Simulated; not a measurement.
**BeSe (triplet): correlated methods under varied settings**

Aim: run BeSe (triplet) at one geometry under a spread of methods and options, and see what each costs and gives.

Method: the settings change from run to run; program: unnamed code, Gaussian basis.

20 further runs of the same task are left out: 9 for a known fault of the program, 6 that didn't finish, 5 set aside as unsound or not needed. Runs told in other sessions of the task aren't counted.

### 1 The system

The geometry is a PBE0/def2-TZVPD stationary point (not a proven minimum) of the parent state, kept for this charge and spin. No spin-orbit coupling is included. The filled d shell of Se may be among the frozen orbitals whatever the setting's name suggests.

2 atoms, charge 0, spin multiplicity 3.

Atoms are counted from 1 here; the program's logs count them from 0.

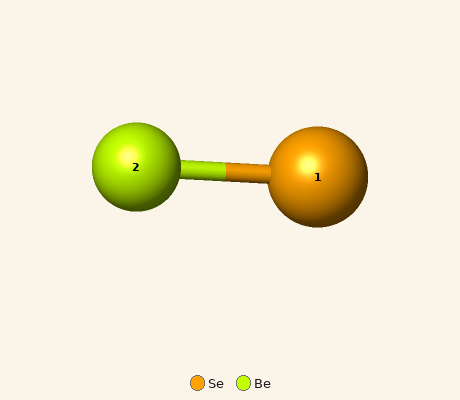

The structure; selenium orange, beryllium green; atoms are numbered from 1 in the order of the file.

### 2 CISD/cc-pVTZ

Input file in.yaml:

```yaml
crystal:
  periodic: [false, false, false]
  atoms:
    - {symbol: Se, position_ang: [0.000000, 0.000000, 0.000000]}
    - {symbol: Be, position_ang: [0.000000, 0.000000, 1.948600]}
basis:
  gaussian: {orbitals: cc-pVTZ}
magnetization: {spin_polarized: false, initial_magnetization: 2}
correlation: {active_space: {ras: {orbitals: [3, 2, 53], electrons: 8, max_holes: 2, max_particles: 2}, fixed_orbitals: true}}
```

Started as:

```
dft run in.yaml --threads 1 --pin off --events-out ev --progress --plain --max-ram 2393MiB
```

Output:

```text
Functional definition: HF
  name "HF"
  cite "Fock, Z. Phys. 61, 126 (1930) doi:10.1007/BF01340294"
  parent pbe
  exchange = exact_x
  correlation = 0
461 factors; integrals over basis functions are off by at most 8.2e-4 eV
mean field evaluation 1: about -65700.9500 eV, gradient 7.3e0 eV
mean field evaluation 2: about -65701.0230 eV, gradient 7.6e0 eV
mean field evaluation 4: about -65702.0082 eV, gradient 1.3e0 eV
mean field evaluation 8: about -65702.0421 eV, gradient 4.1e-1 eV
mean field evaluation 16: about -65702.0431 eV, gradient 2.4e-6 eV
mean field evaluation 32: about -65702.0431 eV, gradient 2.3e-6 eV
mean field -65702.04309981 eV, -2414.5055494738 hartree, gradient 2.3e-6 eV, S^2 2.000000; 2 other end points of the search recorded, 0 dependent functions left out
reference -65702.04309981 eV, -2414.5055494738 hartree; 20, 18 occupied and 53, 55 virtual orbitals, 461 factors
state -65706.38377807 eV, -2414.6650664575 hartree
Total energy: -65706.38377807 eV, -2414.6650664575 hartree
```

It took 2.5 s on 1 thread of AMD EPYC 9B14, shared host.

From the report: 59,400 determinants.

### 3 BCCD(T)/cc-pVDZ

Input file in.yaml:

```yaml
crystal:
  periodic: [false, false, false]
  atoms:
    - {symbol: Se, position_ang: [0.000000, 0.000000, 0.000000]}
    - {symbol: Be, position_ang: [0.000000, 0.000000, 1.948600]}
basis:
  gaussian: {orbitals: cc-pVDZ}
magnetization: {spin_polarized: true, initial_magnetization: 2}
hamiltonian: {xc: {name: PBE}}
correlation: {method: bccd_t, electrons: outside_noble_gas}
scf: {omitted_lower_state_checks: [cluster_reference]}
output: {forces: true}
```

The command is unchanged.

Output, cut to the lines that bear on the results:

```text
Functional definition: PBE
  name "PBE"
  cite "Perdew, Burke & Ernzerhof, Phys. Rev. Lett. 77, 3865 (1996) doi:10.1103/PhysRevLett.77.3865"
  parent pbe
[...]
458 factors; integrals over basis functions are off by at most 9.1e-4 eV
[...]
mean field -65737.65125147 eV, -2415.8141249112 hartree, gradient 1.2e-6 eV, S^2 2.001957; 2 other end points of the search recorded, 0 dependent functions left out
15 core orbitals not correlated: weight in the atoms' cores, before any rotation towards them, 1.000 or more for the frozen orbitals, at most 0.000 for the correlated occupied ones
reference -65699.65905416 eV, -2414.4179374119 hartree; 5, 3 occupied and 21, 23 virtual orbitals, 458 factors
second order -3.05926684 eV of doubles, -0.16112584 eV of singles
cycle   1  -3.49157888 eV  change   -2.7e-1 eV  update   4.9e-2
[...]
cycle  12  -3.60598313 eV  change    4.5e-7 eV  update   1.0e-6
perturbative correction -0.10006189 eV, -0.0036772067 hartree
[...]
Total energy: -65703.36509918 eV, -2414.5541320543 hartree
Atom 0 at     0.000000     0.000000     0.000000 Å, force     0.000000     0.000000    -1.934563 eV/Å
Atom 1 at     0.000000     0.000000     1.948600 Å, force     0.000000    -0.000000     1.934563 eV/Å
Dipole moment:    -0.000000     0.000000    -0.029719 e Å
Checks for a lower state left out: cluster_reference
```

Wall time 2.6 s (1 thread of AMD EPYC 9B14, shared host).

From the report: ⟨S²⟩ of the determinant 2.002 (pure triplet: 2.00); correlation -3.7060 eV; largest double amplitude 0.04.

### 4 NEVPT2(2,4)/def2-SVPD

Input file in.yaml:

```yaml
crystal:
  periodic: [false, false, false]
  atoms:
    - {symbol: Se, position_ang: [0.000000, 0.000000, 0.000000]}
    - {symbol: Be, position_ang: [0.000000, 0.000000, 1.948600]}
basis:
  gaussian: {orbitals: def2-SVPD}
magnetization: {spin_polarized: false, initial_magnetization: 2}
hamiltonian: {pseudopotentials: {relativity: scalar}}
correlation: {method: sc_nevpt2, electrons: outside_noble_gas, active_space: {window: {electrons: 2, orbitals: 4}, states: [{multiplicity: 3, weights: [1, 0.5, 1, 1]}]}}
scf: {lower_state_search: off}
output: {forces: true}
```

The command is unchanged.

Output, cut to the lines that bear on the results:

```text
Functional definition: HF
  name "HF"
  cite "Fock, Z. Phys. 61, 126 (1930) doi:10.1007/BF01340294"
  parent pbe
[...]
872 factors; integrals over basis functions are off by at most 2.3e-7 eV
[...]
mean field -66289.31301251 eV, -2436.0873206995 hartree, gradient 6.7e-6 eV, S^2 2.000000; 0 other end points of the search recorded, 0 dependent functions left out
reference -66289.31301251 eV, -2436.0873206995 hartree; 20, 18 occupied and 33, 35 virtual orbitals, 872 factors
state -66289.19295438 eV, -2436.0829086445 hartree
state -66285.89125796 eV, -2435.9615735393 hartree
state -66285.73856215 eV, -2435.9559620717 hartree
state -66282.27941013 eV, -2435.8288405796 hartree
state -66289.19295438 eV, -2436.0829086445 hartree; corrected -66292.38255862 eV, -2436.2001244384 hartree
state -66285.89125796 eV, -2435.9615735393 hartree; corrected -66289.29524238 eV, -2436.0866676593 hartree
state -66285.73856215 eV, -2435.9559620717 hartree; corrected -66288.95479910 eV, -2436.0741565996 hartree
state -66282.27941013 eV, -2435.8288405796 hartree; corrected -66285.66536398 eV, -2435.9532720884 hartree
[...]
WARN: the results are in doubt because close orbitals or states may skew the forces
Total energy: -66289.04295511 eV, -2436.0773962732 hartree
Relativity: scalar
Atom 0 at     0.000000     0.000000     0.000000 Å, force    -0.000000     0.000000    -3.134882 eV/Å
Atom 1 at     0.000000     0.000000     1.948600 Å, force     0.000000    -0.000000     3.134882 eV/Å
Dipole moment:     0.000000    -0.000000    -0.020340 e Å
In doubt: close orbitals or states may skew the forces
Checks for a lower state left out: stability, starts, cluster_reference, orbital_swaps, neighbouring_geometries, increment
```

Wall time 2.9 s (1 thread of AMD EPYC 9B14, shared host).

From the report: 6 determinants; active occupations (of the averaged states) 0.71, 0.57, 0.43, 0.29. Mind the lines of doubt at the end of the log.

### 5 MP2 on UHF/STO-3G

Input file in.yaml:

```yaml
crystal:
  periodic: [false, false, false]
  atoms:
    - {symbol: Se, position_ang: [0.000000, 0.000000, 0.000000]}
    - {symbol: Be, position_ang: [0.000000, 0.000000, 1.948600]}
basis:
  gaussian: {orbitals: STO-3G}
magnetization: {spin_polarized: true, initial_magnetization: 2}
correlation: {method: mp2, electrons: all}
```

Launched as before.

Output:

```text
Functional definition: HF
  name "HF"
  cite "Fock, Z. Phys. 61, 126 (1930) doi:10.1007/BF01340294"
  parent pbe
  exchange = exact_x
  correlation = 0
232 factors; integrals over basis functions are off by at most 6.3e-4 eV
mean field evaluation 1: about -64979.0132 eV, gradient 6.3e0 eV
mean field evaluation 2: about -64979.0198 eV, gradient 6.3e0 eV
mean field evaluation 4: about -64980.1954 eV, gradient 1.1e0 eV
mean field evaluation 8: about -64980.2386 eV, gradient 4.1e-3 eV
mean field evaluation 16: about -64980.2386 eV, gradient 5.4e-6 eV
a density is far from that of the atoms, so the factors are made again for it
240 factors; integrals over basis functions are off by at most 2.1e-5 eV
mean field evaluation 32: about -64980.2390 eV, gradient 9.8e-7 eV
mean field -64980.23899703 eV, -2387.9797379529 hartree, gradient 1.9e-6 eV, S^2 2.002582; 3 other end points of the search recorded, 0 dependent functions left out
reference -64980.23899703 eV, -2387.9797379529 hartree; 20, 18 occupied and 3, 5 virtual orbitals, 240 factors
second order -0.56872371 eV of doubles, -0.00000000 eV of singles
Total energy: -64980.80772074 eV, -2388.0006381639 hartree
```

Wall time 0.3 s (1 thread of AMD EPYC 9B14, shared host).

From the report: ⟨S²⟩ of the determinant 2.003 (pure triplet: 2.00).

### 6 MRCISD+Q(relaxed)(2,4)/STO-3G

Input file in.yaml:

```yaml
crystal:
  periodic: [false, false, false]
  atoms:
    - {symbol: Se, position_ang: [0.000000, 0.000000, 0.000000]}
    - {symbol: Be, position_ang: [0.000000, 0.000000, 1.948600]}
basis:
  gaussian: {orbitals: STO-3G, point_charges: [{charge: 1.00, position_ang: [4.604, 0.367, -0.202]}]}
magnetization: {spin_polarized: false, initial_magnetization: 2}
correlation: {method: fic_mrcisd_q_relaxed, electrons: outside_noble_gas, active_space: {window: {electrons: 2, orbitals: 4}}}
```

Launched as before.

Output, cut to the lines that bear on the results:

```text
Functional definition: HF
  name "HF"
  cite "Fock, Z. Phys. 61, 126 (1930) doi:10.1007/BF01340294"
  parent pbe
[...]
232 factors; integrals over basis functions are off by at most 6.3e-4 eV
[...]
a density is far from that of the atoms, so the factors are made again for it
240 factors; integrals over basis functions are off by at most 2.1e-5 eV
[...]
mean field -64980.27409755 eV, -2387.9810278733 hartree, gradient 2.2e-6 eV, S^2 2.000000; 5 other end points of the search recorded, 0 dependent functions left out
reference -64980.27409755 eV, -2387.9810278733 hartree; 20, 18 occupied and 3, 5 virtual orbitals, 240 factors
state -64980.28448504 eV, -2387.9814096063 hartree
contracted CI cycle   1: correlation 0.00000000 eV, 0.0000000000 hartree, residual 4.58e0 eV
contracted CI cycle   2: correlation -0.66327209 eV, -0.0243747997 hartree, residual 1.46e0 eV
contracted CI cycle   3: correlation -0.77271605 eV, -0.0283967909 hartree, residual 4.62e-1 eV
contracted CI cycle   4: correlation -0.78432719 eV, -0.0288234926 hartree, residual 1.80e-1 eV
contracted CI cycle   5: correlation -0.78576503 eV, -0.0288763322 hartree, residual 5.75e-2 eV
contracted CI cycle   6: correlation -0.78589964 eV, -0.0288812789 hartree, residual 1.79e-2 eV
contracted CI cycle   7: correlation -0.78591388 eV, -0.0288818025 hartree, residual 6.39e-3 eV
contracted CI cycle   8: correlation -0.78591629 eV, -0.0288818910 hartree, residual 2.77e-3 eV
contracted CI cycle   9: correlation -0.78591663 eV, -0.0288819035 hartree, residual 7.76e-4 eV
state -64980.28448504 eV, -2387.9814096063 hartree; corrected -64981.10523412 eV, -2388.0115715787 hartree
Total energy: -64981.10523412 eV, -2388.0115715787 hartree
```

Run time: 0.6 s. Hardware: 1 thread of AMD EPYC 9B14, shared host.

From the report: 16 determinants; active occupations 1.00, 1.00, 0.00, 0.00.

### 7 CCSD(T)/aug-cc-pVDZ

Input file in.yaml:

```yaml
crystal:
  periodic: [false, false, false]
  atoms:
    - {symbol: Se, position_ang: [0.000000, 0.000000, 0.000000]}
    - {symbol: Be, position_ang: [0.000000, 0.000000, 1.948600]}
basis:
  gaussian: {orbitals: aug-cc-pVDZ, point_charges: [{charge: -0.50, position_ang: [3.538, -0.937, 0.131]}]}
magnetization: {spin_polarized: true, initial_magnetization: 2}
hamiltonian: {xc: {name: PBE0}}
correlation: {method: ccsd_t, electrons: outside_noble_gas}
```

The command is unchanged.

Output, cut to the lines that bear on the results:

```text
Functional definition: PBE0
  name "PBE0"
  cite "Adamo & Barone, J. Chem. Phys. 110, 6158 (1999) doi:10.1063/1.478522"
  cite "Perdew, Burke & Ernzerhof, Phys. Rev. Lett. 77, 3865 (1996) doi:10.1103/PhysRevLett.77.3865"
  parent pbe
[...]
619 factors; integrals over basis functions are off by at most 7.7e-4 eV
[...]
mean field -65740.20281850 eV, -2415.9078932699 hartree, gradient 5.4e-6 eV, S^2 2.002974; 2 other end points of the search recorded, 0 dependent functions left out
15 core orbitals not correlated: weight in the atoms' cores, before any rotation towards them, 1.000 or more for the frozen orbitals, at most 0.000 for the correlated occupied ones
reference -65700.06191209 eV, -2414.4327421680 hartree; 5, 3 occupied and 39, 41 virtual orbitals, 619 factors
second order -3.15249931 eV of doubles, -0.09545570 eV of singles
cycle   1  -3.55045979 eV  change   -3.0e-1 eV  update   5.0e-2
[...]
cycle  10  -3.67153641 eV  change   -2.1e-6 eV  update   9.8e-6
perturbative correction -0.12580410 eV, -0.0046232155 hartree
Total energy: -65703.85925261 eV, -2414.5722918580 hartree
```

Run time: 3.7 s. Hardware: 1 thread of AMD EPYC 9B14, shared host.

From the report: ⟨S²⟩ of the determinant 2.003 (pure triplet: 2.00); correlation -3.7973 eV; T1 0.012; largest double amplitude 0.03. The orbitals are Kohn-Sham ones, so correlation energy and T1 don't compare with those on Hartree-Fock orbitals.

### 8 BCCD(T)/x2c-TZVPPall

Input file in.yaml:

```yaml
crystal:
  periodic: [false, false, false]
  atoms:
    - {symbol: Se, position_ang: [0.000000, 0.000000, 0.000000]}
    - {symbol: Be, position_ang: [0.000000, 0.000000, 1.948600]}
basis:
  gaussian: {orbitals: x2c-TZVPPall}
magnetization: {spin_polarized: true, initial_magnetization: 2}
hamiltonian: {xc: {name: PBE0}}
correlation: {method: bccd_t, electrons: outside_noble_gas}
accuracy: high
```

Launched as before.

Output, cut to the lines that bear on the results:

```text
Functional definition: PBE0
  name "PBE0"
  cite "Adamo & Barone, J. Chem. Phys. 110, 6158 (1999) doi:10.1063/1.478522"
  cite "Perdew, Burke & Ernzerhof, Phys. Rev. Lett. 77, 3865 (1996) doi:10.1103/PhysRevLett.77.3865"
  parent pbe
[...]
898 factors; integrals over basis functions are off by at most 4.7e-9 eV
[...]
mean field -66511.85715882 eV, -2444.2656672305 hartree, gradient 1.2e-8 eV, S^2 2.003578; 0 other end points of the search recorded, 0 dependent functions left out
15 core orbitals not correlated: weight in the atoms' cores, before any rotation towards them, 1.000 or more for the frozen orbitals, at most 0.000 for the correlated occupied ones
reference -66469.46160672 eV, -2442.7076594277 hartree; 5, 3 occupied and 47, 49 virtual orbitals, 898 factors
second order -3.90672807 eV of doubles, -0.11546603 eV of singles
cycle   1  -4.35846104 eV  change   -3.4e-1 eV  update   4.7e-2
[...]
cycle  22  -4.49057267 eV  change  -2.0e-10 eV  update  7.8e-10
perturbative correction -0.18512002 eV, -0.0068030353 hartree
Total energy: -66474.13729941 eV, -2442.8794879649 hartree
Relativity: scalar
```

Run time: 7 s. Hardware: 1 thread of AMD EPYC 9B14, shared host; peak memory 0.32 GiB.

From the report: ⟨S²⟩ of the determinant 2.004 (pure triplet: 2.00); correlation -4.6757 eV; largest double amplitude 0.04.

### 9 CCSDT(Q)/B on UHF/cc-pVDZ

Input file in.yaml:

```yaml
crystal:
  periodic: [false, false, false]
  atoms:
    - {symbol: Se, position_ang: [0.000000, 0.000000, 0.000000]}
    - {symbol: Be, position_ang: [0.000000, 0.000000, 1.948600]}
basis:
  gaussian: {orbitals: cc-pVDZ}
magnetization: {spin_polarized: true, initial_magnetization: 2}
correlation: {method: ccsdt_q_b, electrons: outside_noble_gas}
```

The command is unchanged.

Output, cut to the lines that bear on the results:

```text
Functional definition: HF
  name "HF"
  cite "Fock, Z. Phys. 61, 126 (1930) doi:10.1007/BF01340294"
  parent pbe
[...]
765 factors; integrals over basis functions are off by at most 2.2e-7 eV
[...]
mean field -65700.09213998 eV, -2414.4338530222 hartree, gradient 1.6e-6 eV, S^2 2.006909; 4 other end points of the search recorded, 0 dependent functions left out
determinant -65700.09213998 eV, -2414.4338530222 hartree, with singles and doubles -65703.48272410 eV, -2414.5584546904 hartree
determinant -65698.20885421 eV, -2414.3646435469 hartree, with singles and doubles -65701.69768766 eV, -2414.4928558112 hartree
determinant -65696.92609702 eV, -2414.3175030896 hartree, with singles and doubles -65700.45906973 eV, -2414.4473374421 hartree
15 core orbitals not correlated: weight in the atoms' cores, before any rotation towards them, 1.000 or more for the frozen orbitals, at most 0.000 for the correlated occupied ones
reference -65700.09213998 eV, -2414.4338530222 hartree; 5, 3 occupied and 21, 23 virtual orbitals, 765 factors
second order -2.87971359 eV of doubles, -0.00000000 eV of singles
cycle   1  -3.24173418 eV  change   -3.6e-1 eV  update   6.0e-2
[...]
cycle  17  -3.50535866 eV  change   -4.3e-7 eV  update   5.0e-7
perturbative correction -0.00613435 eV, -0.0002254331 hartree
Total energy: -65703.60363298 eV, -2414.5628980098 hartree
```

Wall time 5.5 s (1 thread of AMD EPYC 9B14, shared host).

From the report: ⟨S²⟩ of the determinant 2.007 (pure triplet: 2.00); correlation -3.5115 eV; T1 0.020; largest double amplitude 0.05.

### 10 BCCD on ROHF/def2-SVPD

Input file in.yaml:

```yaml
crystal:
  periodic: [false, false, false]
  atoms:
    - {symbol: Se, position_ang: [0.000000, 0.000000, 0.000000]}
    - {symbol: Be, position_ang: [0.000000, 0.000000, 1.948600]}
basis:
  gaussian: {orbitals: def2-SVPD}
magnetization: {spin_polarized: false, initial_magnetization: 2}
correlation: {method: bccd, electrons: valence}
```

Same command.

Output, cut to the lines that bear on the results:

```text
Functional definition: HF
  name "HF"
  cite "Fock, Z. Phys. 61, 126 (1930) doi:10.1007/BF01340294"
  parent pbe
[...]
545 factors; integrals over basis functions are off by at most 2.4e-4 eV
[...]
mean field -65692.25037320 eV, -2414.1456734084 hartree, gradient 3.0e-6 eV, S^2 2.000000; 6 other end points of the search recorded, 0 dependent functions left out
determinant -65692.25037320 eV, -2414.1456734084 hartree, with singles and doubles -65698.69211760 eV, -2414.3824031488 hartree
determinant -65690.27418650 eV, -2414.0730498867 hartree, with singles and doubles -65696.91122891 eV, -2414.3169566965 hartree
determinant -65689.14383961 eV, -2414.0315104047 hartree, with singles and doubles -65695.74475873 eV, -2414.2740897082 hartree
determinant -65688.81105945 eV, -2414.0192809594 hartree, with singles and doubles -65695.37256091 eV, -2414.2604116905 hartree
9 core orbitals not correlated: weight in the atoms' cores, before any rotation towards them, 1.000 or more for the frozen orbitals, at most 0.000 for the correlated occupied ones
reference -65692.25037320 eV, -2414.1456734084 hartree; 11, 9 occupied and 33, 35 virtual orbitals, 545 factors
second order -6.16993922 eV of doubles, -0.06139269 eV of singles
cycle   1  -6.43799896 eV  change   -1.3e-1 eV  update   1.8e-2
[...]
cycle   8  -6.44620575 eV  change   -1.0e-5 eV  update   2.0e-5
Total energy: -65698.69657895 eV, -2414.3825671003 hartree
```

Run time: 3.2 s. Hardware: 1 thread of AMD EPYC 9B14, shared host.

From the report: correlation -6.4462 eV; largest double amplitude 0.03.

### 11 The runs in one table

 † marks a result that the program doubts.

| level | correlated | functions | energy (eV) | time |
| --- | --- | --- | --- | --- |
| CISD/cc-pVTZ | outside noble gas | 73 | -65706.3838 | 2.5 s |
| BCCD(T)/cc-pVDZ (on PBE orbitals) | outside noble gas | 41 | -65703.3651 | 2.6 s |
| NEVPT2(2,4)/def2-SVPD (mean of several states, relativity set) † | outside noble gas | 53 | -66289.0430 | 2.9 s |
| MP2 on UHF/STO-3G | all | 23 | -64980.8077 | 0.3 s |
| MRCISD+Q(relaxed)(2,4)/STO-3G (beside a point charge) | outside noble gas | 23 | -64981.1052 | 0.6 s |
| CCSD(T)/aug-cc-pVDZ (beside a point charge, on PBE0 orbitals) | outside noble gas | 59 | -65703.8593 | 3.7 s |
| BCCD(T)/x2c-TZVPPall (on PBE0 orbitals) | outside noble gas | 67 | -66474.1373 | 7 s |
| CCSDT(Q)/B on UHF/cc-pVDZ | outside noble gas | 41 | -65703.6036 | 5.5 s |
| BCCD on ROHF/def2-SVPD | valence | 53 | -65698.6966 | 3.2 s |

### 12 Summary of results

| quantity | value |
| --- | --- |
| runs | 9 |
| quickest | MP2 on UHF/STO-3G, 0.3 s |
| slowest | BCCD(T)/x2c-TZVPPall (on PBE0 orbitals), 7 s |

What this shows: Total energies in different bases, with other cores or another treatment of relativity can't be set against each other. «valence» and «outside noble gas» are the program's key words; the logs give how many orbitals each freezes, and for Ga to Kr the 3d shell needn't follow the word's plain sense. BCCD(T)/x2c-TZVPPall (on PBE0 orbitals) took 23 times as long as MP2 on UHF/STO-3G; the jobs differ in more than the method.
